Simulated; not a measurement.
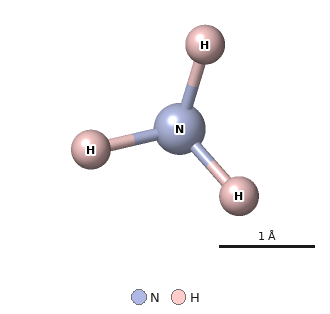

*The input geometry (ball-and-stick view, seen on its broad side).*

Bond lengths as drawn: H–N 1.01 Å.

## Run report: NH₃, geometry relaxation

NH₃, computed with RKS PBE0-D4/def2-TZVP.

Figures and captions count atoms from 1; the log counts them from 0 in places.

**Input**
```yaml
crystal:
  periodic: [false, false, false]
  atoms:
    - {symbol: N, position_ang: [1.786170, -1.550675, 1.486863]}
    - {symbol: H, position_ang: [2.648838, -1.020082, 1.472801]}
    - {symbol: H, position_ang: [1.529640, -1.693969, 2.456234]}
    - {symbol: H, position_ang: [1.978005, -2.459346, 1.082525]}
basis:
  gaussian: {orbitals: def2-TZVP}
hamiltonian: {xc: pbe0, dispersion: d4}
relax: {f_tol: 0.005, max_steps: 200}
```

Run as:
```bash
dft run in.yaml --threads 8 --pin off --events-out ev --progress --plain --max-ram 19148MiB
```

**Output**
```
Functional definition: PBE0
  name "PBE0"
  cite "Adamo & Barone, J. Chem. Phys. 110, 6158 (1999) doi:10.1063/1.478522"
  cite "Perdew, Burke & Ernzerhof, Phys. Rev. Lett. 77, 3865 (1996) doi:10.1103/PhysRevLett.77.3865"
  parent pbe
  parameter a = 0.25
  parameter kappa = 0.804
  parameter beta = 0.06672455060314922
  exchange = (1 - a)*pbe_x(kappa = kappa, mu = beta*pi^2/3) + a*exact_x
  correlation = pbe_c(beta = beta)
287 factors; their error is unknown
mean field evaluation 1: about -1532.4549 eV, gradient 5.4e1 eV
mean field evaluation 2: about -1528.0083 eV, gradient 6.8e1 eV
mean field evaluation 4: about -1537.8005 eV, gradient 1.3e-1 eV
mean field evaluation 8: about -1537.7987 eV, gradient 2.2e-1 eV
mean field -1537.79879938 eV, -56.5130635196 hartree, gradient 1.3e-5 eV, S^2 0.000000; 0 other end points of the search recorded, 0 dependent functions left out
the calculation of the forces begins
reference -1537.79881570 eV, -56.5130641197 hartree; 5, 5 occupied and 44, 44 virtual orbitals, 287 factors
relax step   1: F+E_penalty+E_count = -1537.80790757 eV  Δ(F+E_penalty+E_count) = +0.000e0 eV  max|allowed force component| = 4.842e-2 eV/Å  Δτ_max = 0.0000 Å  (20 SCF iters, accepted)
these checks for a lower state are left out or cut short: starts, cluster_reference, orbital_swaps, neighbouring_geometries, increment
287 factors; their error is unknown
mean field evaluation 16: about -1537.8008 eV, gradient 1.3e-4 eV
mean field -1537.79917883 eV, -56.5130774642 hartree, gradient 8.6e-6 eV, S^2 0.000000; 0 other end points of the search recorded, 0 dependent functions left out
the calculation of the forces begins
reference -1537.79919513 eV, -56.5130780634 hartree; 5, 5 occupied and 44, 44 virtual orbitals, 287 factors
relax step   2: F+E_penalty+E_count = -1537.80828676 eV  Δ(F+E_penalty+E_count) = -3.792e-4 eV  max|allowed force component| = 3.696e-2 eV/Å  Δτ_max = 0.0027 Å  (26 SCF iters, accepted)
these checks for a lower state are left out or cut short: starts, cluster_reference, orbital_swaps, neighbouring_geometries, increment
287 factors; their error is unknown
mean field -1537.79930577 eV, -56.5130821293 hartree, gradient 8.6e-6 eV, S^2 0.000000; 0 other end points of the search recorded, 0 dependent functions left out
the calculation of the forces begins
reference -1537.79932206 eV, -56.5130827277 hartree; 5, 5 occupied and 44, 44 virtual orbitals, 287 factors
relax step   3: F+E_penalty+E_count = -1537.80841882 eV  Δ(F+E_penalty+E_count) = -1.321e-4 eV  max|allowed force component| = 1.335e-2 eV/Å  Δτ_max = 0.0031 Å  (25 SCF iters, accepted)
these checks for a lower state are left out or cut short: starts, cluster_reference, orbital_swaps, neighbouring_geometries, increment
287 factors; their error is unknown
mean field evaluation 32: about -1537.7993 eV, gradient 4.9e-5 eV
mean field -1537.79931151 eV, -56.5130823402 hartree, gradient 8.6e-6 eV, S^2 0.000000; 0 other end points of the search recorded, 0 dependent functions left out
the calculation of the forces begins
reference -1537.79932779 eV, -56.5130829385 hartree; 5, 5 occupied and 44, 44 virtual orbitals, 287 factors
relax step   4: F+E_penalty+E_count = -1537.80842727 eV  Δ(F+E_penalty+E_count) = -8.450e-6 eV  max|allowed force component| = 5.448e-5 eV/Å  Δτ_max = 0.0007 Å  (25 SCF iters, accepted)
```

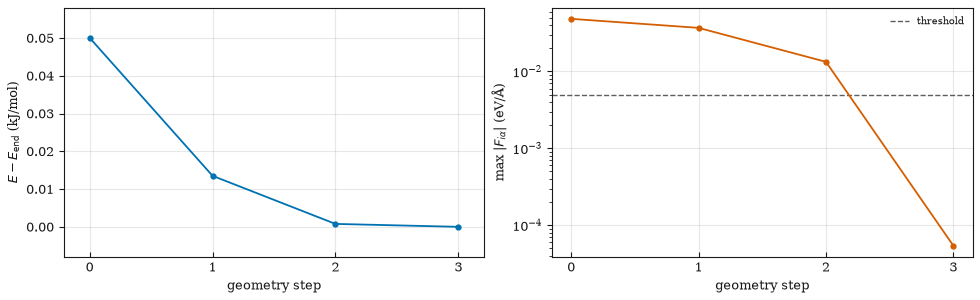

*Progress of the relaxation, step by step (the first geometry is step 0 here and step 1 in the log).*

Over 3 geometry steps the energy falls by 0.05 kJ/mol. The largest force component goes from 0.048 to under 0.0001 eV/Å. N1 moves most after the best rigid fit: 0.007 Å. Largest moves by element: N 0.007 Å, H 0.004 Å. (Atoms are counted from 1 in the order of the input.)

```
287 factors; their error is unknown
mean field -1537.79931151 eV, -56.5130823402 hartree, gradient 8.6e-6 eV, S^2 0.000000; 1 other end points of the search recorded, 0 dependent functions left out
the calculation of the forces begins
reference -1537.79932779 eV, -56.5130829385 hartree; 5, 5 occupied and 44, 44 virtual orbitals, 287 factors
Total energy: -1537.80844355 eV, -56.5134179364 hartree
Atom 0 at     1.781397    -1.547570     1.483582 Å, force    -0.000030     0.000022    -0.000024 eV/Å
Atom 1 at     2.648025    -1.023955     1.474698 Å, force     0.000043     0.000031    -0.000004 eV/Å
Atom 2 at     1.533342    -1.695130     2.454144 Å, force    -0.000020    -0.000005     0.000054 eV/Å
Atom 3 at     1.979889    -2.457418     1.085998 Å, force     0.000007    -0.000048    -0.000027 eV/Å
Dipole moment:     0.255588    -0.166977     0.176455 e Å
```

**Trajectory as extended XYZ (Å, eV, eV/Å), 4 frames, from step=1 to step=4**
```
4
Properties=species:S:1:pos:R:3:forces:R:3 step=1 energy=-1537.80791
N     1.7862   -1.5507    1.4869   -0.0337   0.0205  -0.0214
H     2.6488   -1.0201    1.4728   -0.0237  -0.0484   0.0192
H     1.5296   -1.6940    2.4562    0.0422  -0.0087  -0.0403
H     1.9780   -2.4593    1.0825    0.0153   0.0366   0.0425
4
Properties=species:S:1:pos:R:3:forces:R:3 step=2 energy=-1537.80829
N     1.7842   -1.5494    1.4855   -0.0370   0.0237  -0.0250
H     2.6481   -1.0222    1.4737    0.0097  -0.0111   0.0093
H     1.5316   -1.6945    2.4548    0.0147  -0.0081   0.0045
H     1.9788   -2.4580    1.0844    0.0126  -0.0045   0.0111
4
Properties=species:S:1:pos:R:3:forces:R:3 step=3 energy=-1537.80842
N     1.7819   -1.5479    1.4839   -0.0134   0.0089  -0.0094
H     2.6479   -1.0238    1.4746    0.0105   0.0043   0.0011
H     1.5331   -1.6950    2.4541   -0.0009  -0.0026   0.0113
H     1.9797   -2.4573    1.0859    0.0037  -0.0105  -0.0029
4
Properties=species:S:1:pos:R:3:forces:R:3 step=4 energy=-1537.80843
N     1.7814   -1.5476    1.4836    0.0000   0.0000   0.0000
H     2.6480   -1.0240    1.4747    0.0000   0.0000   0.0000
H     1.5333   -1.6951    2.4541    0.0000   0.0000   0.0001
H     1.9799   -2.4574    1.0860    0.0000   0.0000   0.0000
```

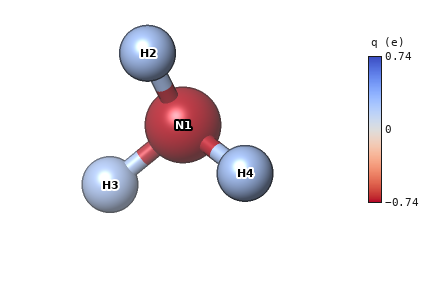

*Mulliken charges, as the colour of each atom (ball-and-stick view, seen at a tilt; atoms are numbered from 1 in the order of the input; Mulliken charges depend strongly on the basis).*

By element: N −0.70 and H +0.23 e.

**Results in brief**

| quantity | value |
| --- | --- |
| outcome | converged |
| total energy | −1537.8084 eV |
| mean-field energy | −1537.7993 eV |
| dispersion energy | −0.0091 eV |
| SCF solution under orbital rotations | stable |
| largest force (length of the vector) at the end | under 0.001 eV/Å |
| dipole moment | 1.69 D |
| hardware | 8 threads of Intel Xeon @ 2.90GHz, 31 GiB of memory available, shared host |
| wall time | 0.75 s (CPU time 3 s) |
| peak memory | 0.54 GiB |
